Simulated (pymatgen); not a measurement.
# Diffraction lines of BaH₂

BaH₂, orthorhombic, space group Pnma (No. 62); a = 6.792 Å, b = 4.168 Å and c = 7.858 Å. What is shown is a simulation from the crystal structure: Cu Kα radiation (1.5418 Å), from 0° to 55°, kinematic theory, B factors of 0.8 to 2.0 Å². Lines under 0.5 % of the strongest are left out.

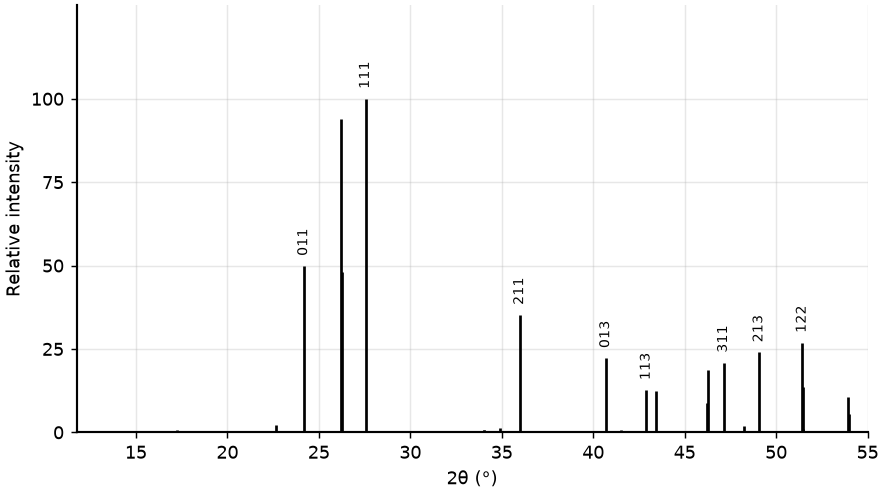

The strongest line is (111) at 2θ = 27.56°, which by Bragg's law belongs to a spacing of 3.237 Å. The next strongest, (102) at 26.20°, reaches 94 % of it. The first line, (101) at 17.26°, comes from the widest-spaced planes that reflect noticeably, 5.138 Å apart. (102) and (200) lie only 0.04° apart near 26.2°, so a laboratory diffractometer would show them as one peak. Beyond 38° no line exceeds 27 %; atomic scattering factors for X-rays fall with angle.

The nine strongest lines:

| 2θ (°) | d (Å) | hkl | planes | relative intensity |
| --- | --- | --- | --- | --- |
| 24.17 | 3.682 | 011 | 4 | 50 |
| 26.20 | 3.401 | 102 | 4 | 94 |
| 26.24 | 3.396 | 200 | 2 | 48 |
| 27.56 | 3.237 | 111 | 8 | 100 |
| 35.98 | 2.496 | 211 | 8 | 35 |
| 40.68 | 2.218 | 013 | 4 | 22 |
| 47.12 | 1.929 | 311 | 8 | 21 |
| 49.06 | 1.857 | 213 | 8 | 24 |
| 51.42 | 1.777 | 122 | 8 | 27 |

The run (pymatgen, X-ray powder pattern, BaH2) took 1.5 s on 1 thread of Arm Neoverse V1, shared host.
